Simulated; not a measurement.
## B₂SiH₆O: geometry relaxation

The run: geometry relaxation of B₂SiH₆O. Method and program: RKS PBE-D4/def2-SVP.

The geometry: force-field start.

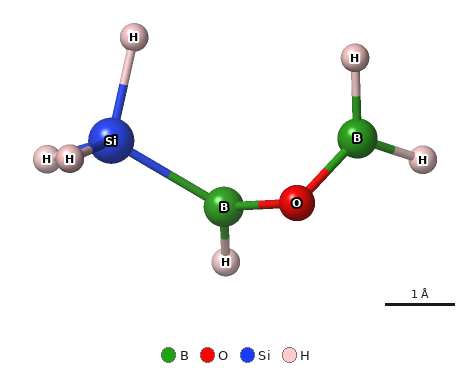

Figure 1. The starting structure (ball-and-stick view, seen at a tilt). Bond lengths as drawn: B–H 1.18 to 1.23 Å, B–O 1.40 to 1.46 Å, B–Si 1.94 Å and H–Si 1.44 to 1.55 Å.

**Results in brief**

- outcome: converged
- total energy: −11361.8715 eV
- mean-field energy: −11361.7124 eV
- dispersion energy: −0.1591 eV
- SCF solution under orbital rotations: stable
- largest force (length of the vector) at the end: 0.013 eV/Å
- dipole moment: 0.62 D
- hardware: 2 threads of Arm Neoverse V1, 23 GiB of memory available, shared host
- wall time: 30 s (CPU time 57 s)
- peak memory: 0.12 GiB

**The input**
```yaml
crystal:
  periodic: [false, false, false]
  atoms:
    - {symbol: B, position_ang: [-0.630000, 1.486500, -1.114500]}
    - {symbol: O, position_ang: [0.662800, 1.127700, -0.712300]}
    - {symbol: B, position_ang: [0.572100, -0.317600, -0.532100]}
    - {symbol: Si, position_ang: [0.364000, -1.052200, 1.247000]}
    - {symbol: H, position_ang: [-0.951600, 1.578300, -2.292500]}
    - {symbol: H, position_ang: [-1.473900, 1.880000, -0.318500]}
    - {symbol: H, position_ang: [0.864700, -1.044200, -1.416900]}
    - {symbol: H, position_ang: [0.373200, -2.513700, 1.173000]}
    - {symbol: H, position_ang: [-1.028000, -0.615500, 1.771900]}
    - {symbol: H, position_ang: [1.329900, -0.580500, 2.197800]}
basis:
  gaussian: {orbitals: def2-SVP}
hamiltonian: {xc: pbe, dispersion: d4}
relax: {f_tol: 0.03, max_steps: 200}
```

Command:
```bash
dft run in.yaml --threads 2 --pin off --events-out ev --progress --plain --max-ram 4352MiB
```

**Log**
```
Functional definition: PBE
  name "PBE"
  cite "Perdew, Burke & Ernzerhof, Phys. Rev. Lett. 77, 3865 (1996) doi:10.1103/PhysRevLett.77.3865"
  parent pbe
  parameter kappa = 0.804
  parameter beta = 0.06672455060314922
  exchange = pbe_x(kappa = kappa, mu = beta*pi^2/3)
  correlation = pbe_c(beta = beta)
995 factors; their error is unknown
mean field evaluation 1: about -11356.5923 eV, gradient 4.2e1 eV
mean field evaluation 2: about -11338.4330 eV, gradient 1.0e2 eV
mean field evaluation 4: about -11360.4939 eV, gradient 3.7e0 eV
mean field evaluation 8: about -11360.5363 eV, gradient 6.7e-2 eV
mean field evaluation 16: about -11360.4852 eV, gradient 1.3e-5 eV
mean field -11360.48519712 eV, -417.4901305808 hartree, gradient 1.3e-5 eV, S^2 0.000000; 0 other end points of the search recorded, 0 dependent functions left out
the calculation of the forces begins
reference -11360.48523570 eV, -417.4901319985 hartree; 19, 19 occupied and 71, 71 virtual orbitals, 995 factors
relax step   1: F+E_penalty+E_count = -11360.65688484 eV  Δ(F+E_penalty+E_count) = +0.000e0 eV  max|allowed force component| = 2.455e0 eV/Å  Δτ_max = 0.0000 Å  (26 SCF iters, accepted)
these checks for a lower state are left out or cut short: starts, cluster_reference, orbital_swaps, neighbouring_geometries, increment
995 factors; their error is unknown
mean field -11360.87808225 eV, -417.5045688430 hartree, gradient 2.2e-5 eV, S^2 0.000000; 0 other end points of the search recorded, 0 dependent functions left out
[... from here on the field's lines of each further geometry are left out, up to the last ...]
relax step   2: F+E_penalty+E_count = -11361.04794998 eV  Δ(F+E_penalty+E_count) = -3.911e-1 eV  max|allowed force component| = 1.461e0 eV/Å  Δτ_max = 0.1947 Å  (28 SCF iters, accepted)
relax step   3: F+E_penalty+E_count = -11361.24746262 eV  Δ(F+E_penalty+E_count) = -1.995e-1 eV  max|allowed force component| = 7.147e-1 eV/Å  Δτ_max = 0.1362 Å  (28 SCF iters, accepted)
relax step   4: F+E_penalty+E_count = -11361.39604553 eV  Δ(F+E_penalty+E_count) = -1.486e-1 eV  max|allowed force component| = 8.933e-1 eV/Å  Δτ_max = 0.1950 Å  (32 SCF iters, accepted)
relax step   5: F+E_penalty+E_count = -11361.52785801 eV  Δ(F+E_penalty+E_count) = -1.318e-1 eV  max|allowed force component| = 5.025e-1 eV/Å  Δτ_max = 0.1973 Å  (32 SCF iters, accepted)
relax step   6: F+E_penalty+E_count = -11361.63529018 eV  Δ(F+E_penalty+E_count) = -1.074e-1 eV  max|allowed force component| = 4.551e-1 eV/Å  Δτ_max = 0.2000 Å  (32 SCF iters, accepted)
relax step   7: F+E_penalty+E_count = -11361.72787829 eV  Δ(F+E_penalty+E_count) = -9.259e-2 eV  max|allowed force component| = 4.028e-1 eV/Å  Δτ_max = 0.2000 Å  (26 SCF iters, accepted)
relax step   8: F+E_penalty+E_count = -11361.79972576 eV  Δ(F+E_penalty+E_count) = -7.185e-2 eV  max|allowed force component| = 2.525e-1 eV/Å  Δτ_max = 0.1998 Å  (26 SCF iters, accepted)
relax step   9: F+E_penalty+E_count = -11361.85135519 eV  Δ(F+E_penalty+E_count) = -5.163e-2 eV  max|allowed force component| = 1.225e-1 eV/Å  Δτ_max = 0.1998 Å  (31 SCF iters, accepted)
relax step  10: F+E_penalty+E_count = -11361.86214063 eV  Δ(F+E_penalty+E_count) = -1.079e-2 eV  max|allowed force component| = 1.788e-1 eV/Å  Δτ_max = 0.1999 Å  (32 SCF iters, accepted)
relax step  11: F+E_penalty+E_count = -11361.86529454 eV  Δ(F+E_penalty+E_count) = -3.154e-3 eV  max|allowed force component| = 1.598e-1 eV/Å  Δτ_max = 0.0787 Å  (27 SCF iters, accepted)
relax step  12: F+E_penalty+E_count = -11361.86664928 eV  Δ(F+E_penalty+E_count) = -1.355e-3 eV  max|allowed force component| = 7.278e-2 eV/Å  Δτ_max = 0.0440 Å  (27 SCF iters, accepted)
relax step  13: F+E_penalty+E_count = -11361.86799983 eV  Δ(F+E_penalty+E_count) = -1.351e-3 eV  max|allowed force component| = 1.572e-2 eV/Å  Δτ_max = 0.0553 Å  (27 SCF iters, accepted)
relax step  14: F+E_penalty+E_count = -11361.86833944 eV  Δ(F+E_penalty+E_count) = -3.396e-4 eV  max|allowed force component| = 9.516e-2 eV/Å  Δτ_max = 0.1078 Å  (26 SCF iters, accepted)
relax step  15: F+E_penalty+E_count = -11361.86839677 eV  Δ(F+E_penalty+E_count) = -5.733e-5 eV  max|allowed force component| = 8.093e-2 eV/Å  Δτ_max = 0.0136 Å  (28 SCF iters, accepted)
relax step  16: F+E_penalty+E_count = -11361.86992485 eV  Δ(F+E_penalty+E_count) = -1.528e-3 eV  max|allowed force component| = 1.654e-2 eV/Å  Δτ_max = 0.0353 Å  (28 SCF iters, accepted)
relax step  17: F+E_penalty+E_count = -11361.87041901 eV  Δ(F+E_penalty+E_count) = -4.942e-4 eV  max|allowed force component| = 3.025e-2 eV/Å  Δτ_max = 0.0504 Å  (27 SCF iters, accepted)
relax step  18: F+E_penalty+E_count = -11361.87066170 eV  Δ(F+E_penalty+E_count) = -2.427e-4 eV  max|allowed force component| = 6.873e-2 eV/Å  Δτ_max = 0.0766 Å  (26 SCF iters, accepted)
relax step  19: F+E_penalty+E_count = -11361.87094835 eV  Δ(F+E_penalty+E_count) = -2.867e-4 eV  max|allowed force component| = 4.108e-2 eV/Å  Δτ_max = 0.0066 Å  (23 SCF iters, accepted)
relax step  20: F+E_penalty+E_count = -11361.87125652 eV  Δ(F+E_penalty+E_count) = -3.082e-4 eV  max|allowed force component| = 4.591e-3 eV/Å  Δτ_max = 0.0184 Å  (28 SCF iters, accepted)
the calculation of the forces begins
reference -11361.71238638 eV, -417.5352289543 hartree; 19, 19 occupied and 71, 71 virtual orbitals, 995 factors
relax step  21: F+E_penalty+E_count = -11361.87143237 eV  Δ(F+E_penalty+E_count) = -1.758e-4 eV  max|allowed force component| = 1.253e-2 eV/Å  Δτ_max = 0.0374 Å  (27 SCF iters, accepted)
```

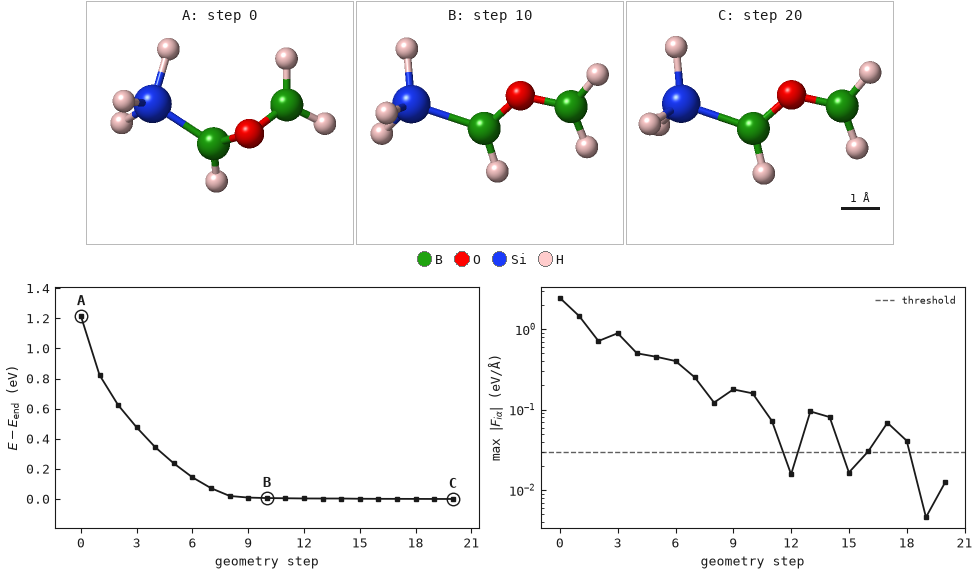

Figure 2. Frames of the relaxation (ball-and-stick view, seen at a tilt) above the curves, on which the letters mark them (the first geometry is step 0 here and step 1 in the log).

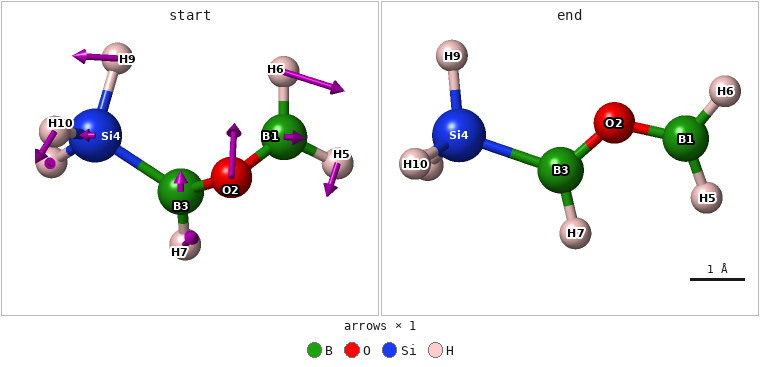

Figure 3. Before (left) and after (right) the relaxation, at one scale (ball-and-stick view, seen at a tilt). The pink arrows give the displacements, at true length. The largest move after the best rigid fit is that of O2, 1.28 Å. Largest moves by element: O 1.28 Å, H 1.25 Å, B 0.41 Å, Si 0.31 Å. Among the contacts that change: B3–Si4 1.936 → 2.036 Å, O2–B3 1.459 → 1.379 Å, Si4–H10 1.435 → 1.511 Å, Si4–H8 1.463 → 1.509 Å. Among the angles that change: B1–O2–B3 103.4° → 126.2°, H5–B1–H6 114.8° → 123.2°, B3–Si4–H9 107.5° → 114.1°. Over 20 geometry steps the energy falls by 1.215 eV. Largest force component: 2.5 eV/Å at the start, 0.013 eV/Å at the end. (Atoms are counted from 1 in the order of the input.)

```
995 factors; their error is unknown
mean field -11361.71234608 eV, -417.5352274733 hartree, gradient 1.8e-5 eV, S^2 0.000000; 1 other end points of the search recorded, 0 dependent functions left out
the calculation of the forces begins
reference -11361.71238638 eV, -417.5352289543 hartree; 19, 19 occupied and 71, 71 virtual orbitals, 995 factors
Total energy: -11361.87147267 eV, -417.5410752674 hartree
Atom 0 at    -0.809546     1.682943    -1.429016 Å, force    -0.002653     0.003387     0.000795 eV/Å
Atom 1 at    -0.558903     0.900781    -0.323037 Å, force    -0.003128     0.006978    -0.002718 eV/Å
Atom 2 at     0.314376    -0.164132    -0.259556 Å, force    -0.000790    -0.012535    -0.001263 eV/Å
Atom 3 at     0.436887    -1.293160     1.429721 Å, force     0.002830     0.003892    -0.000457 eV/Å
Atom 4 at    -0.322435     1.381495    -2.505324 Å, force     0.001334     0.000641    -0.002043 eV/Å
Atom 5 at    -1.525831     2.652164    -1.269686 Å, force     0.001102    -0.004487     0.002581 eV/Å
Atom 6 at     1.020561    -0.397803    -1.233186 Å, force     0.002963     0.001668     0.000606 eV/Å
Atom 7 at     0.342565    -2.758103     1.079009 Å, force    -0.000270     0.003272    -0.000354 eV/Å
Atom 8 at    -0.611939    -0.972607     2.461536 Å, force    -0.000205     0.000216     0.002152 eV/Å
Atom 9 at     1.797464    -1.082777     2.052438 Å, force    -0.001181    -0.003033     0.000701 eV/Å
Dipole moment:     0.011269     0.043884    -0.120185 e Å
```

**Trajectory as extended XYZ (Å, eV, eV/Å), 10 of the 21 frames kept, from step=1 to step=21**
```
10
Properties=species:S:1:pos:R:3:forces:R:3 step=1 energy=-11360.65689
B    -0.6300    1.4865   -1.1145    0.4053   1.4008  -0.1484
O     0.6628    1.1277   -0.7123   -1.8527  -2.2323  -0.2094
B     0.5721   -0.3176   -0.5321    1.6567   2.4554  -0.1874
Si    0.3640   -1.0522    1.2470   -2.0031  -0.1390   0.6044
H    -0.9516    1.5783   -2.2925    0.2299  -0.3471  -0.0963
H    -1.4739    1.8800   -0.3185    0.1559  -0.2484   0.2605
H     0.8647   -1.0442   -1.4169   -0.1040  -0.3763  -1.1034
H     0.3732   -2.5137    1.1730    0.0411  -0.8053   0.1120
H    -1.0280   -0.6155    1.7719    0.4741  -0.1841  -0.1080
H     1.3299   -0.5805    2.1978    0.9970   0.4763   0.8761
10
Properties=species:S:1:pos:R:3:forces:R:3 step=3 energy=-11361.24746
B    -0.6467    1.5758   -1.1738   -0.0572   0.2405  -0.1587
O     0.5532    1.0990   -0.6795   -0.6496  -0.7147   0.2664
B     0.6533   -0.2864   -0.5399    0.2001   0.2712  -0.4945
Si    0.3723   -1.1040    1.3133    0.2315  -0.0604   0.0177
H    -0.8847    1.5643   -2.3865    0.1347  -0.0040   0.2670
H    -1.4949    1.9469   -0.3566    0.2297   0.0766  -0.2235
H     0.7475   -0.9577   -1.5855   -0.0435   0.1447   0.3374
H     0.3986   -2.6112    1.2956    0.0038   0.0329   0.0171
H    -0.9918   -0.6628    1.7862   -0.0269   0.0119  -0.0100
H     1.3765   -0.6151    2.3295   -0.0226   0.0015  -0.0189
10
Properties=species:S:1:pos:R:3:forces:R:3 step=5 energy=-11361.52786
B    -0.6877    1.6392   -1.2425   -0.2368   0.4583   0.2011
O     0.2636    1.0273   -0.4548   -0.1989  -0.5025  -0.2043
B     0.5687   -0.3236   -0.5295   -0.0187   0.0680   0.4082
Si    0.4762   -1.1977    1.3494    0.1810   0.0860  -0.2090
H    -0.7033    1.5848   -2.4744    0.1055  -0.1774   0.3065
H    -1.5477    2.2516   -0.5872    0.2978  -0.0826  -0.4357
H     0.6408   -0.9151   -1.6063   -0.0456   0.1852   0.0637
H     0.5083   -2.7080    1.3815    0.0610   0.0891  -0.0160
H    -0.8970   -0.7556    1.7940   -0.0472  -0.0608   0.0938
H     1.4614   -0.6541    2.3728   -0.0980  -0.0632  -0.2084
10
Properties=species:S:1:pos:R:3:forces:R:3 step=8 energy=-11361.79973
B    -0.6684    1.7358   -1.3324   -0.1840   0.1112   0.0467
O    -0.0861    1.0260   -0.3024   -0.1874   0.0547  -0.1355
B     0.3214   -0.2876   -0.3798    0.1371  -0.1267   0.1056
Si    0.4860   -1.2733    1.4036   -0.0749   0.0387  -0.1901
H    -0.4823    1.4123   -2.5011    0.0186   0.0217   0.1726
H    -1.4119    2.6557   -0.9968    0.2525  -0.1245  -0.1405
H     0.4760   -0.8143   -1.4749   -0.0313   0.0752  -0.0307
H     0.7669   -2.7447    1.2226    0.0030   0.0572   0.0775
H    -0.8602   -1.0998    2.0730    0.0858  -0.0826   0.0823
H     1.5418   -0.6614    2.2912   -0.0194  -0.0249   0.0121
10
Properties=species:S:1:pos:R:3:forces:R:3 step=10 energy=-11361.86214
B    -0.7140    1.7492   -1.3954   -0.0170   0.0187   0.0084
O    -0.4743    0.9433   -0.3044    0.0772  -0.1635   0.0076
B     0.1947   -0.2669   -0.3194   -0.0415   0.0986  -0.0545
Si    0.4391   -1.3023    1.4155   -0.0507  -0.0286   0.1788
H    -0.3762    1.3907   -2.5117    0.0073  -0.0204   0.0323
H    -1.2706    2.8060   -1.1755   -0.0118   0.0327  -0.0213
H     0.6578   -0.6670   -1.3817   -0.0123   0.0348   0.0081
H     0.7488   -2.7540    1.1582   -0.0099  -0.0008  -0.0146
H    -0.7453   -1.2242    2.3560    0.0620   0.0196  -0.1052
H     1.6232   -0.7260    2.1614   -0.0034   0.0090  -0.0396
10
Properties=species:S:1:pos:R:3:forces:R:3 step=12 energy=-11361.86665
B    -0.7394    1.7323   -1.3873    0.0135  -0.0094  -0.0728
O    -0.5037    0.9166   -0.3037   -0.0019  -0.0203   0.0543
B     0.2241   -0.2553   -0.3161    0.0315  -0.0194  -0.0086
Si    0.4424   -1.3068    1.4139   -0.0493   0.0364   0.0321
H    -0.3537    1.3895   -2.4936   -0.0120   0.0174   0.0205
H    -1.3342    2.7714   -1.1805   -0.0066   0.0057   0.0086
H     0.7513   -0.6031   -1.3642    0.0068   0.0070  -0.0319
H     0.6528   -2.7778    1.1666    0.0002   0.0014  -0.0118
H    -0.7300   -1.1279    2.3445    0.0144  -0.0122   0.0133
H     1.6735   -0.7900    2.1233    0.0036  -0.0066  -0.0037
10
Properties=species:S:1:pos:R:3:forces:R:3 step=14 energy=-11361.86834
B    -0.7698    1.7138   -1.4016   -0.0206  -0.0013  -0.0053
O    -0.5333    0.8964   -0.3178    0.0638  -0.0727  -0.0415
B     0.2645   -0.2323   -0.3058    0.0042   0.0674  -0.0367
Si    0.4301   -1.3015    1.4208    0.0581  -0.0383   0.0108
H    -0.3466    1.4007   -2.5028   -0.0006   0.0040   0.0274
H    -1.4119    2.7265   -1.1968    0.0139  -0.0148  -0.0084
H     0.8879   -0.5229   -1.3259   -0.0688   0.0253   0.0952
H     0.5241   -2.7843    1.1461   -0.0110   0.0559   0.0113
H    -0.6913   -1.0503    2.3972    0.0218  -0.0050  -0.0232
H     1.7296   -0.8974    2.0897   -0.0608  -0.0204  -0.0297
10
Properties=species:S:1:pos:R:3:forces:R:3 step=17 energy=-11361.87042
B    -0.7844    1.7025   -1.4132   -0.0302   0.0015  -0.0094
O    -0.5352    0.9080   -0.3159    0.0105  -0.0134  -0.0093
B     0.2856   -0.2001   -0.2834    0.0084   0.0086   0.0038
Si    0.4339   -1.2980    1.4244    0.0139  -0.0181   0.0075
H    -0.3391    1.3869   -2.5040    0.0068   0.0035   0.0105
H    -1.4627    2.6952   -1.2318    0.0126  -0.0008  -0.0025
H     0.9359   -0.4755   -1.2850   -0.0075   0.0049   0.0051
H     0.4512   -2.7747    1.1113   -0.0021   0.0244   0.0067
H    -0.6611   -1.0214    2.4215    0.0083  -0.0022  -0.0025
H     1.7592   -0.9742    2.0789   -0.0207  -0.0084  -0.0100
10
Properties=species:S:1:pos:R:3:forces:R:3 step=19 energy=-11361.87095
B    -0.7987    1.6926   -1.4229   -0.0257   0.0015  -0.0019
O    -0.5452    0.9081   -0.3192    0.0145  -0.0198  -0.0052
B     0.3031   -0.1786   -0.2695   -0.0001   0.0182  -0.0005
Si    0.4357   -1.2941    1.4279    0.0255  -0.0323   0.0196
H    -0.3323    1.3820   -2.5060    0.0053   0.0051   0.0039
H    -1.5014    2.6710   -1.2546    0.0160  -0.0084  -0.0016
H     0.9844   -0.4337   -1.2559   -0.0074   0.0055   0.0060
H     0.3889   -2.7662    1.0893    0.0005   0.0393   0.0109
H    -0.6348   -0.9945    2.4453    0.0124  -0.0011  -0.0092
H     1.7835   -1.0379    2.0685   -0.0411  -0.0080  -0.0221
10
Properties=species:S:1:pos:R:3:forces:R:3 step=21 energy=-11361.87143
B    -0.8095    1.6829   -1.4290   -0.0027   0.0034   0.0008
O    -0.5589    0.9008   -0.3230   -0.0031   0.0070  -0.0027
B     0.3144   -0.1641   -0.2596   -0.0008  -0.0125  -0.0013
Si    0.4369   -1.2932    1.4297    0.0028   0.0039  -0.0005
H    -0.3224    1.3815   -2.5053    0.0013   0.0006  -0.0020
H    -1.5258    2.6522   -1.2697    0.0011  -0.0045   0.0026
H     1.0206   -0.3978   -1.2332    0.0030   0.0017   0.0006
H     0.3426   -2.7581    1.0790   -0.0003   0.0033  -0.0004
H    -0.6119   -0.9726    2.4615   -0.0002   0.0002   0.0022
H     1.7975   -1.0828    2.0524   -0.0012  -0.0030   0.0007
```
